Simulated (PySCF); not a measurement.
## CF2 (charge +1): single-point calculation

The run: single-point calculation of CF2, charge +1, multiplicity 2. Method and program: PBE0/cc-pVTZ, UKS (PySCF 2.14.0).

The geometry comes from this level: PBE0-D4/def2-TZVP.

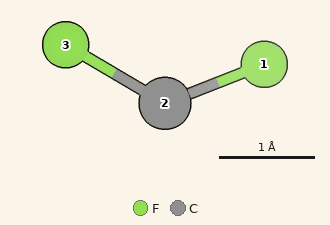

**Figure 1.** The structure as given in the input (ball-and-stick view, seen at a tilt; atoms are numbered from 1 in the order of the input). Bond lengths as drawn: C–F 1.21 Å.

## Summary

| quantity | value |
| --- | --- |
| outcome | converged |
| total energy | −237.149946 hartree |
| basis functions | 90 |
| ⟨S²⟩ | 0.753 |
| hardware | 1 thread of Arm Neoverse V2, 112 GiB of memory available, shared host |
| wall time | 17 s |
| peak memory | 0.44 GiB |

## Notes

Further notes kept with the run: dipole of an ion depends on the origin; the logged alpha LUMO, the gap or both are in doubt.

## The input (job.py)
```python
from pyscf import gto, dft

mol = gto.M(
    atom='F 0.379110 0.972980 0.316190; C 0.275710 -0.221360 0.127270; F -0.654830 -0.751620 -0.443470',
    charge=1,
    max_memory=1860,
    basis='cc-pvtz',
    verbose=4,
    spin=1,
)

calc0 = dft.UKS(mol)
calc0.xc = 'pbe0'
calc0.grids.level = 5
calc0.conv_tol = 1e-10
calc0.kernel()
if not calc0.converged:
    calc0 = calc0.newton().run(calc0.mo_coeff, calc0.mo_occ)

etot = calc0.e_tot
print('E(%s) = %.9f' % ('PBE0', etot))
```

Launched with:
```bash
OMP_NUM_THREADS=1 python job.py
```

## Output
```
PySCF version 2.14.0

[INPUT] num. atoms = 3
[INPUT] num. electrons = 23
[INPUT] charge = 1
[INPUT] spin (= nelec alpha-beta = 2S) = 1
[INPUT] symmetry False subgroup None
[INPUT] Mole.unit = angstrom
[INPUT] Symbol           X                Y                Z      unit          X                Y                Z       unit  Magmom
[INPUT]  1 F      0.379110000000   0.972980000000   0.316190000000 AA    0.716414071084   1.838665724679   0.597512503326 Bohr   0.0
[INPUT]  2 C      0.275710000000  -0.221360000000   0.127270000000 AA    0.521016389804  -0.418309774934   0.240505443873 Bohr   0.0
[INPUT]  3 F     -0.654830000000  -0.751620000000  -0.443470000000 AA   -1.237449358149  -1.420355949746  -0.838036844461 Bohr   0.0

nuclear repulsion = 67.0332567250906
number of shells = 27
number of NR pGTOs = 126
number of NR cGTOs = 90
basis = cc-pvtz
ecp = {}

******** <class 'pyscf.dft.uks.UKS'> ********
method = UKS
initial guess = minao
damping factor = 0
level_shift factor = 0
DIIS = <class 'pyscf.scf.diis.CDIIS'>
diis_start_cycle = 1
diis_space = 8
diis_damp = 0
SCF conv_tol = 1e-10
SCF conv_tol_grad = None
SCF max_cycles = 50
direct_scf = True
direct_scf_tol = 1e-13
number electrons alpha = 12  beta = 11
XC library pyscf.dft.libxc version 7.0.0
    S. Lehtola, C. Steigemann, M. J.T. Oliveira, and M. A.L. Marques.,  SoftwareX 7, 1–5 (2018)
XC functionals = pbe0
radial grids:
    Treutler-Ahlrichs [JCP 102, 346 (1995); DOI:10.1063/1.469408] (M4) radial grids

becke partition: Becke, JCP 88, 2547 (1988); DOI:10.1063/1.454033
pruning grids: <function nwchem_prune>
grids dens level: 5
symmetrized grids: False
atomic radii adjust function: <function treutler_atomic_radii_adjust>
small_rho_cutoff = 0
Set gradient conv threshold to 1e-05
tot grids = 130736
init E= -238.159999029101
  alpha nocc = 12  HOMO = -0.224417629332677  LUMO = -0.0551669317165278
  beta  nocc = 11  HOMO = -0.520423359427845  LUMO = -0.224417629332683

WARN: HOMO -0.224417629332677 >= LUMO -0.224417629332683

cycle= 1 E= -237.039749305134  delta_E= 1.12  |g|= 0.497  |ddm|= 1.22
  alpha nocc = 12  HOMO = -0.776254500912824  LUMO = -0.504733752245372
  beta  nocc = 11  HOMO = -0.846019820831575  LUMO = -0.600732840232247
  HOMO = -0.776254500913  LUMO = -0.600732840232  gap/eV = 4.77619
cycle= 2 E= -236.953281762454  delta_E= 0.0865  |g|= 0.78  |ddm|= 0.766
  alpha nocc = 12  HOMO = -0.724740485063457  LUMO = -0.426641849660792
  beta  nocc = 11  HOMO = -0.88743773570925  LUMO = -0.518873333375012
  HOMO = -0.724740485063  LUMO = -0.518873333375  gap/eV = 5.60193
cycle= 3 E= -237.145907937128  delta_E= -0.193  |g|= 0.125  |ddm|= 0.298
  alpha nocc = 12  HOMO = -0.70048865696941  LUMO = -0.392909383086121
  beta  nocc = 11  HOMO = -0.848747167328819  LUMO = -0.48522239412471
  HOMO = -0.700488656969  LUMO = -0.485222394125  gap/eV = 5.85769
cycle= 4 E= -237.149821853087  delta_E= -0.00391  |g|= 0.01  |ddm|= 0.0429
  alpha nocc = 12  HOMO = -0.702173731399002  LUMO = -0.388550891385302
  beta  nocc = 11  HOMO = -0.845796723010151  LUMO = -0.478057493299337
  HOMO = -0.702173731399  LUMO = -0.478057493299  gap/eV = 6.09851
cycle= 5 E= -237.14993499147  delta_E= -0.000113  |g|= 0.00254  |ddm|= 0.0194
  alpha nocc = 12  HOMO = -0.702959458999448  LUMO = -0.388501902158884
  beta  nocc = 11  HOMO = -0.846413110344827  LUMO = -0.477215417478707
  HOMO = -0.702959458999  LUMO = -0.477215417479  gap/eV = 6.14281
cycle= 6 E= -237.149945351885  delta_E= -1.04e-05  |g|= 0.000988  |ddm|= 0.00443
  alpha nocc = 12  HOMO = -0.703186418471841  LUMO = -0.388433898504864
  beta  nocc = 11  HOMO = -0.846454521123064  LUMO = -0.4771794391354
  HOMO = -0.703186418472  LUMO = -0.477179439135  gap/eV = 6.14996
cycle= 7 E= -237.149946394977  delta_E= -1.04e-06  |g|= 0.00028  |ddm|= 0.0012
  alpha nocc = 12  HOMO = -0.703143682552886  LUMO = -0.388341411801091
  beta  nocc = 11  HOMO = -0.846448730679096  LUMO = -0.477106872831312
  HOMO = -0.703143682553  LUMO = -0.477106872831  gap/eV = 6.15077
cycle= 8 E= -237.149946482031  delta_E= -8.71e-08  |g|= 6.52e-05  |ddm|= 0.000351
  alpha nocc = 12  HOMO = -0.703136481543059  LUMO = -0.388325558777058
  beta  nocc = 11  HOMO = -0.846457398359254  LUMO = -0.477104655407745
  HOMO = -0.703136481543  LUMO = -0.477104655408  gap/eV = 6.15064
cycle= 9 E= -237.14994648576  delta_E= -3.73e-09  |g|= 4e-05  |ddm|= 6.95e-05
  alpha nocc = 12  HOMO = -0.70313817590281  LUMO = -0.388325529186172
  beta  nocc = 11  HOMO = -0.846458603187731  LUMO = -0.477106463748537
  HOMO = -0.703138175903  LUMO = -0.477106463749  gap/eV = 6.15064
cycle= 10 E= -237.149946486236  delta_E= -4.76e-10  |g|= 1.98e-05  |ddm|= 2.07e-05
  alpha nocc = 12  HOMO = -0.703138960192875  LUMO = -0.388323304182459
  beta  nocc = 11  HOMO = -0.846457598771817  LUMO = -0.477106226116419
  HOMO = -0.703138960193  LUMO = -0.477106226116  gap/eV = 6.15066
cycle= 11 E= -237.149946486413  delta_E= -1.77e-10  |g|= 5.32e-06  |ddm|= 1.24e-05
  alpha nocc = 12  HOMO = -0.703137834185657  LUMO = -0.388321851484283
  beta  nocc = 11  HOMO = -0.846457531409509  LUMO = -0.477105497859391
  HOMO = -0.703137834186  LUMO = -0.477105497859  gap/eV = 6.15065
cycle= 12 E= -237.149946486428  delta_E= -1.46e-11  |g|= 1.3e-06  |ddm|= 4.17e-06
  alpha nocc = 12  HOMO = -0.703138333368248  LUMO = -0.388322248399541
  beta  nocc = 11  HOMO = -0.846457521518566  LUMO = -0.477105836421279
  HOMO = -0.703138333368  LUMO = -0.477105836421  gap/eV = 6.15066
```

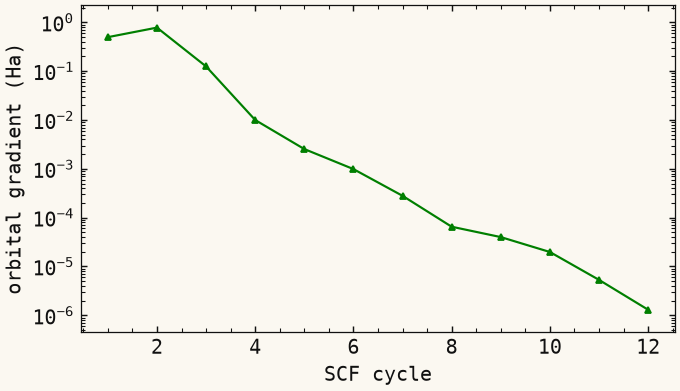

**Figure 2.** Convergence of the self-consistent field: orbital gradient against the SCF cycle. The residual falls almost steadily, with no more than small rises.

```
Extra cycle  E= -237.149946486425  delta_E= 2.44e-12  |g|= 1.82e-06  |ddm|= 1.32e-06
converged SCF energy = -237.149946486425  <S^2> = 0.75325328  2S+1 = 2.0032506
E(PBE0) = -237.149946486
```
